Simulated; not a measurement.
# Zr_C (+1) in a 128-atom cell of C (Fd-3m), part 2 of 2

How does the lattice of C (Fd-3m) respond to Zr_C at charge +1, and which states lie at the filling edge? The model is a cell of 128 host atoms with 1 C taken out and 1 Zr put in.

Plane-wave PAW DFT, PBEsol; relaxation and single points of a defect supercell at fixed charge in a uniform background.

So far: The structure; Relaxation, PBEsol.

### Step 2. Relaxation, PBEsol (continued)

Level of this step: plane-wave PAW DFT, PBEsol; relaxation of all atoms of a defect supercell at fixed charge in a uniform background; PAW set soft_1.

The steps of the relaxation (22 of 31):

| step | energy less that of the first step (eV) | largest force component (eV/Å) |
| --- | --- | --- |
| 1 | 0.0000 | 19.9390 |
| 2 | -20.7788 | 9.4775 |
| 4 | -27.7906 | 0.2758 |
| 5 | -27.8170 | 0.5814 |
| 7 | -27.9219 | 0.6038 |
| 8 | -27.7717 | 2.5962 |
| 10 | -28.0583 | 1.3430 |
| 11 | -28.1227 | 1.3911 |
| 12 | -28.2433 | 0.8583 |
| 14 | -28.2421 | 1.4714 |
| 15 | -28.3073 | 0.2146 |
| 17 | -28.3096 | 0.0198 |
| 18 | -28.3096 | 0.0199 |
| 20 | -28.3097 | 0.0246 |
| 21 | -28.3097 | 0.1920 |
| 22 | -28.3105 | 0.0795 |
| 24 | -28.3104 | 0.2372 |
| 25 | -28.3126 | 0.1214 |
| 27 | -28.3136 | 0.0983 |
| 28 | -28.3145 | 0.0579 |
| 30 | -28.2805 | 0.4248 |
| 31 | -28.3150 | 0.0130 |

Relaxation steps 8, 14, 21, 24, 26, 30 were tried and not accepted.

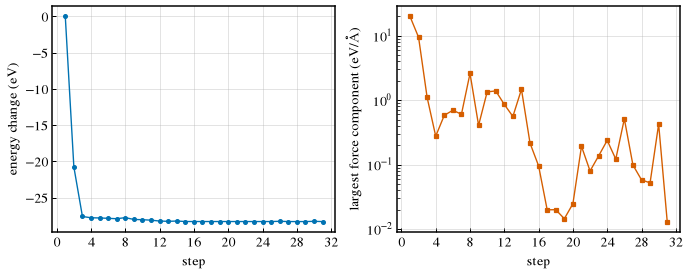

Energy and largest force along the relaxation.

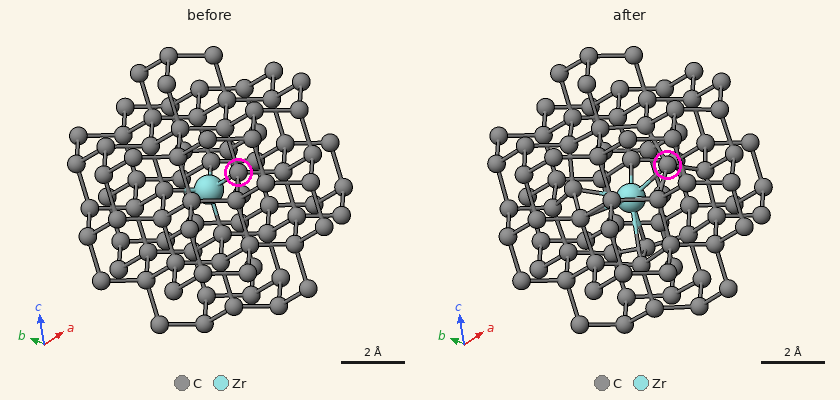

Before and after: the atoms that start within 5 Å of the centre. C78, which moves most, is ringed if it is among them.

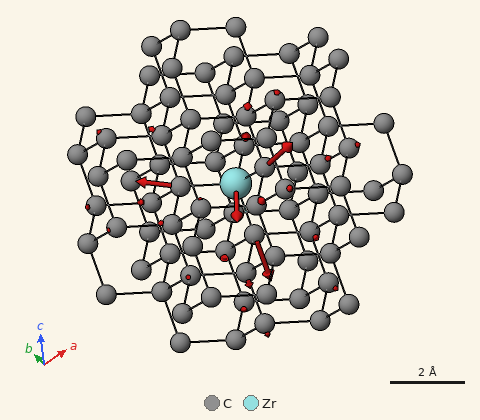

Displacements in the relaxation from the typed sites near the centre, exaggerated, the mean shift taken out; the longest in the cell stands for 0.48 Å.

The atoms that moved most (Å, from the sites as typed, ahead of the random displacement, the mean shift of all atoms taken out):

| atom | dx | dy | dz | length |
| --- | --- | --- | --- | --- |
| C78 | -0.219 | 0.336 | -0.265 | 0.480 |
| C84 | -0.218 | -0.264 | 0.336 | 0.480 |
| Zr85 | -0.312 | -0.220 | -0.220 | 0.441 |
| C54 | 0.284 | -0.172 | -0.172 | 0.374 |
| C86 | 0.073 | 0.071 | 0.071 | 0.124 |
| C77 | -0.049 | 0.058 | -0.063 | 0.099 |
| C83 | -0.049 | -0.063 | 0.058 | 0.099 |
| C91 | 0.008 | -0.060 | 0.075 | 0.096 |

The largest force component ends at 0.0130 eV/Å, within the tolerance of 0.02 eV/Å. The energy fell by 28.32 eV, counted from the randomly displaced start.

Neighbours of Zr85 at the end:

| atom | distance (Å) |
| --- | --- |
| C84 | 1.894 |
| C78 | 1.895 |
| C54 | 1.902 |
| C86 | 2.099 |
| C83 | 2.235 |
| C77 | 2.235 |
| C53 | 2.276 |
| C76 | 2.537 |
| C109 | 2.553 |
| C115 | 2.553 |

### Step 3. Single point on the relaxed structure

The relaxed structure is kept and the sampling changed to a 2×2×2 shifted mesh. This run also reports how far each state near the gap is spread, and the spin density at the nuclei.

The sampling is now a 2×2×2 shifted mesh.

qp1_M1.point/input.yaml reads:

```yaml
crystal:
  checkpoint: "../qp1_M1.relax.run"
  host: checkpoint
total_charge: 1
basis:
  ecutwfc: 420
  xc_grid: 2
hamiltonian:
  xc: pbesol
  pseudopotentials: { kind: paw, paw: { folder: soft_1 }, xc_functional: pbe }
kpoints:
  mp_grid: { grid: [2, 2, 2], shift: [0.5, 0.5, 0.5] }
magnetization:
  spin_polarized: true
  initial_magnetization: 1
  spin_locking: { lock_magnetization: hard }
scf:
  occupations: { method: fermi_dirac, width: 0.01 }
  max_iter: 60
output:
  forces: true
  eigenvalues: true
  charged_corrections:
    epsilon: 5.87
    static_epsilon: 5.87
    defect_position: [0.5, 0.5, 0.5]
  eigenstates: { localisation: true }
  populations: true
  efg: {}
checkpoint:
  read: "../qp1_M1.relax.run"
  write: "../qp1_M1.point.run"
  compress: false
  write_wavefunctions: false
  write_every: 100000
```

On the command line:

```sh
$ dft run input.yaml --threads 4 --pin off --max-ram 7536MiB --backend cpu --events-out ev --progress --plain --runs-dir out
```

Numbers of over 12 decimals in the logs are rounded to 6 here.

The log of the run:

```text
[...]
crystal.checkpoint: the structure is that of <dir>, a `relax` run, at its step 31: its result, under pbesol at a charge of 1 e; 128 atoms read, 0 with a starting moment; crystal.structure_sha256 for this input is
Zr: output.efg is read without spin–orbit coupling, which moves field gradients at and beside such atoms by some per cent and up to a factor of two; PAW files take it under magnetization.noncollinear and magnetization.spin_orbit
[...]
Crystal: 128 atoms, lattice volume = 718.100 Å³
Basis set: ecut = 420 eV, 14163 PW (Γ), exchange–correlation on 144×144×144 points (8 copies of the dense FFT grid, shifted against one another)
Bands: 388, of which v1, the nominal top of the filled ones, is band 260 counted from 1 (259 counted from 0)
Symmetry: 1 space group operations
[...]
k-points: 4 of 8 (time reversal used)
[...]
Stability of the state it starts from, as read at its close in the collinear treatment: not read negative (Ritz values of 1 − χ₀K, real part plus size of imaginary part, from 0.93 to 1.2, by its mixing steps under no symmetry); [...]
Starting moments: Σ|m| = 1 μB on 128 of 128 sites; this step starts from the density that it was given
[...]
iter 1 solved again at ethr=7.97e-6 eV; its pass at ethr=3.10e-3 eV (dr2=4.14e-2 eV) is discarded
[...]
SCF iter   9: F=-35456.389886 eV  HF=-35456.389886 eV  |F-HF|=7.28e-12  |Δ(HF+E_count)|=   3.00e-9  Δρ=1.43e-7 (↑1.43e-7 ↓1.30e-7)  dr2=1.62e-10  dr2_m=7.55e-11  M=1.000 μB ∫|m|=1.058 μB  ethr=1.00e-12  ⟨swp⟩=2.9  Hψ=5226  notcnv=0
SCF 1 converged in 9 iterations: F = -35456.389886 eV  dr2 = 1.62e-10
[...]
SCF converged after 9 iterations
[...]
Magnetization: 1.0000 μB (260.0000 up, 259.0000 down)
Absolute magnetization: 1.0618 μB (∫|ρ↑−ρ↓|, with the PAW one-centre terms)
[...]
Per-site moments (μB) at R_I (Å): [(3.1663939299581635e-5, 0.633913), (0.000679133, 0.633628), (2.071426473493691e-5, 0.632470), [... 125 left out ...]
Free energy (F): -35456.389886 eV
[...]
Internal energy: -35456.389886 eV  (E = F + TS)
E sigma→0 (E₀):  -35456.389886 eV
Entropy (-TS):   -0.000000 eV (-0.000 meV/atom)
Fermi energy:    14.311822 (↑ 15.758552, ↓ 14.246954) eV
[...]
--- Forces (eV/Å), atoms counted from 1 ---
  atom   1  C      0.01990033     0.03412346     0.03364647
  atom   2  C     -0.02078476    -0.03518977    -0.03478431
  [... 50 atoms left out ...]
  atom  53  C     -0.01448079     0.02681988     0.02664588
  atom  54  C      0.01479220    -0.07927794    -0.07618212
  [... 23 atoms left out ...]
  atom  78  C      0.03325581    -0.33866078     0.18005605
  [... 5 atoms left out ...]
  atom  84  C      0.02622480     0.16864947    -0.34085258
  atom  85  Zr    -0.22899776     0.10958389     0.10093777
  atom  86  C     -0.01817433    -0.06120422    -0.06205926
  atom  87  C      0.02888058     0.05001294    -0.03648482
  [... 5 atoms left out ...]
  atom  93  C      0.02929010    -0.03651161     0.04999694
  [... 15 atoms left out ...]
  atom 109  C     -0.10634318     0.20198263     0.03478835
  [... 7 atoms left out ...]
  atom 117  C     -0.02980782     0.05377070     0.05321978
  [... 11 atoms left out ...]
  max |Σ_I F_I| component: 4.93e-6 eV/Å
--- PAW observables at the nuclei: V_zz in 10²¹ V/m², potentials from the cell's mean, atoms counted from 1 ---
  [... 104 lines on atoms farther from the defect left out ...]
  atom  53  C  V_zz =    -0.838822   η = 0.3495   by run symmetry: allowed
            electrostatic potential = -418.950519 V   contact ρ = 860.010358 e/Å³   contact ρ_s (e/Å³): all electrons -0.007129, valence +0.001121
  atom  54  C  V_zz =    -4.681215   η = 0.3665   by run symmetry: allowed
[...]
atom  78  C  V_zz =    -3.345285   η = 0.4765   by run symmetry: allowed
[...]
atom  84  C  V_zz =    -3.350829   η = 0.4781   by run symmetry: allowed
[...]
atom  85  Zr V_zz =    -5.387361   η = 0.5415   by run symmetry: allowed
[...]
atom  86  C  V_zz =    -3.942111   η = 0.0145   by run symmetry: allowed
[...]
atom  87  C  V_zz =    -0.326281   η = 0.5749   by run symmetry: allowed
[...]
atom  93  C  V_zz =    -0.327113   η = 0.5742   by run symmetry: allowed
[...]
atom 109  C  V_zz =    +0.552618   η = 0.5834   by run symmetry: allowed
[...]
atom 117  C  V_zz =    -0.431241   η = 0.6785   by run symmetry: allowed
[...]
--- Charged-cell corrections in eV (Makov–Payne, q = +1.000 e, ε = 5.870) ---
[...]
E_corr1          = +0.395605  (monopole, q²α_M/2εL)
[...]
--- Band table (eV; the first three rows and the last of 8) ---
[...]
[... further k-points left out ...]
--- Löwdin populations: 128 sites ---
  site symbol       q [e]    m [muB]
     0      C      3.9822    -0.0000
     1      C      3.9824     0.0011
  [... 50 atoms left out ...]
    52      C      3.9887     0.0083
    53      C      4.1243     0.0399
  [... 23 atoms left out ...]
    77      C      4.0656     0.1874
  [... 5 atoms left out ...]
    83      C      4.0657     0.1867
    84     Zr     11.1457     0.2272
    85      C      4.2378     0.0085
    86      C      3.9753     0.0024
  [... 5 atoms left out ...]
    92      C      3.9753     0.0024
  [... 15 atoms left out ...]
   108      C      3.9825     0.0173
  [... 7 atoms left out ...]
   116      C      3.9794     0.0021
  [... 11 atoms left out ...]
  spilling = 0.003291 (of n_electrons = 519.000000)
```

It took 3.5 min on 4 threads of Arm Neoverse V2, shared host; peak memory 5.6 GiB; 14 min of CPU time.

In the SCF lines HF is the Harris–Foulkes energy and dr2 the Hartree energy of the density residual, in eV; the loop may stop once dr2 is under the threshold and the program's other checks hold. Hψ counts applications of the Hamiltonian.

Under PBEsol at a 2×2×2 shifted mesh the largest force component on this structure is 0.34 eV/Å, so it isn't at rest in these settings.

From eigenstates.tsv, first k-point; energies on the run's zero. The participation number counts the atoms that a state is spread over, of 128; bands count from 0.

| spin | band | energy (eV) | occupation | participation | largest share on | share |
| --- | --- | --- | --- | --- | --- | --- |
| down | 253 | 12.797 | 1.00 | 41.4 | Zr85 | 0.08 |
| down | 254 | 13.136 | 1.00 | 58.6 | C84 | 0.06 |
| down | 255 | 13.328 | 1.00 | 44.0 | C54 | 0.10 |
| down | 256 | 13.470 | 1.00 | 96.3 | C84 | 0.03 |
| down | 257 | 13.754 | 1.00 | 10.5 | C86 | 0.27 |
| down | 258 | 13.969 | 1.00 | 22.3 | C54 | 0.14 |
| down | 259 | 14.378 | 0.00 | 12.3 | Zr85 | 0.18 |
| down | 260 | 17.380 | 0.00 | 5.1 | Zr85 | 0.43 |
| down | 261 | 17.412 | 0.00 | 5.5 | Zr85 | 0.41 |
| down | 262 | 18.211 | 0.00 | 69.2 | Zr85 | 0.06 |
| down | 263 | 18.230 | 0.00 | 85.9 | C77 | 0.03 |
| up | 254 | 13.058 | 1.00 | 85.4 | C86 | 0.04 |
| up | 255 | 13.284 | 1.00 | 33.1 | C54 | 0.13 |
| up | 256 | 13.392 | 1.00 | 66.2 | C84 | 0.05 |
| up | 257 | 13.677 | 1.00 | 10.1 | C86 | 0.28 |
| up | 258 | 13.900 | 1.00 | 25.6 | C54 | 0.14 |
| up | 259 | 14.082 | 1.00 | 18.9 | Zr85 | 0.14 |
| up | 260 | 17.300 | 0.00 | 4.9 | Zr85 | 0.44 |
| up | 261 | 17.307 | 0.00 | 5.3 | Zr85 | 0.42 |
| up | 262 | 18.142 | 0.00 | 49.3 | Zr85 | 0.09 |
| up | 263 | 18.199 | 0.00 | 80.3 | Zr85 | 0.03 |
| up | 264 | 18.331 | 0.00 | 102.2 | Zr85 | 0.03 |

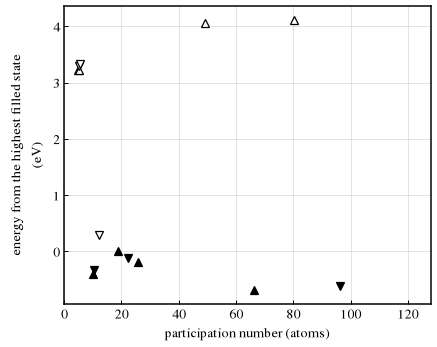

States next to the filling edge at the first k-point: energy against spread. Filled marks are occupied, open marks empty; triangles up and down are the spins.

Under PBEsol at the first k-point of a 2×2×2 shifted mesh, the highest filled state is spin up, spread over 19 of 128 atoms, and the lowest empty one, 0.30 eV above it, is spin down, spread over 12 of 128 atoms.

Löwdin populations of the atoms near the centre, and their excess over far atoms of the same element, which can also hold differences between inequivalent host sites (the log counts sites from 0):

| atom | distance from the centre (Å) | electrons | excess |
| --- | --- | --- | --- |
| Zr85 | 0.44 | 11.146 | - |
| C86 | 1.67 | 4.238 | 0.256 |
| C54 | 1.90 | 4.124 | 0.142 |
| C78 | 2.01 | 4.066 | 0.083 |
| C84 | 2.02 | 4.066 | 0.083 |
| C87 | 2.52 | 3.975 | -0.007 |
| C93 | 2.52 | 3.975 | -0.007 |
| C117 | 2.53 | 3.979 | -0.003 |

The largest moments in the atoms' spheres: C78 0.10, C84 0.09, Zr85 0.09, C102 0.02, C114 0.02, C54 0.02 μB.

Isotropic hyperfine couplings from the contact spin densities (Fermi contact term with core polarisation, no dipolar part), the largest:

| atom | isotope | distance from the centre (Å) | contact spin density (e/Å³) | A (MHz) |
| --- | --- | --- | --- | --- |
| Zr85 | 91Zr | 0.44 | 0.720 | -44.5 |
| C102 | 13C | 3.92 | 0.0917 | 15.3 |
| C114 | 13C | 3.93 | 0.0912 | 15.2 |
| C78 | 13C | 2.01 | 0.0890 | 14.8 |
| C84 | 13C | 2.02 | 0.0884 | 14.7 |
| C61 | 13C | 2.59 | 0.0581 | 9.7 |
| C55 | 13C | 2.59 | 0.0580 | 9.7 |
| C65 | 13C | 5.02 | 0.0372 | 6.2 |
| C72 | 13C | 3.93 | 0.0288 | 4.8 |
| C90 | 13C | 3.94 | 0.0287 | 4.8 |

From the caveats of place-levels on the PBEsol run of this state at a 2×2×2 shifted mesh, each cut to its opening words:

- charge +1 (1 μB): it parts from the run at its places by a charge that spreads by about 1.6 Å along one vector (1.4 Å or more is wide), by its potential at epsilon 5.87, taken [...]

### Step 4. Results

- charge: +1
- total moment: 1.00 μB, locked in the input
- energy gained in the first finished relaxation of this state as set up: 28.32 eV, from the randomly displaced start
- largest displacement from the ideal sites: 0.48 Å
- neighbours of Zr85: C 1.89, C 1.89, C 1.90, C 2.10, C 2.23, C 2.23, C 2.28 Å
- correction by place-levels, image charge and alignment (PBEsol): 0.71 eV
- move of Zr85 off its site: 0.44 Å
- highest filled state at the first k-point: spin up, spread over 19 of 128 atoms
- lowest empty state at the first k-point: 0.30 eV above it, spin down, spread over 12 of 128 atoms

In words: At charge +1 the cell relaxes by 28.32 eV from its start (a figure that depends in part on that start) in its first finished relaxation; after the last one (PBEsol) atoms stand up to 0.48 Å from the ideal sites; at the first k-point the highest filled state is spread over 19 of 128 atoms and the lowest empty one lies 0.30 eV above it. place-levels (PBEsol) holds charge +1 at 1 μB, and puts (+1/0) at 0.20 eV above the valence top, with a gap of 4.02 eV. The energy fell by 28.315 eV from the randomly displaced start; against the sites as typed, C78 ends farthest off, by 0.48 Å, once the mean shift is taken out. Against a neutral run at the same places, place-levels reads the difference in charge as wide (1.58 Å where it is widest against the cell, wide from 1.42 Å); the carrier so read can be that of either run. Limits: PBEsol makes the gap too small and tends to spread out bound carriers; force components of up to 0.34 eV/Å remain in a run at the final settings.

[Logs are printed without paths, hosts, clocks, repeated set-up lines and the standing remarks that a program may print on its own settings, such as how far it seeks lower states.]

[Hosts, paths, dates, database ids (printed as entryN), source tags and the programs' standing remarks are cut or masked in the printed files.]

[A defect's name tells the site on which it was built; relaxed atoms can leave that site.]

[For some hosts the program warned that the k-mesh of the response run may be too coarse for force constants and the static dielectric constant; such warnings are not shown here.]
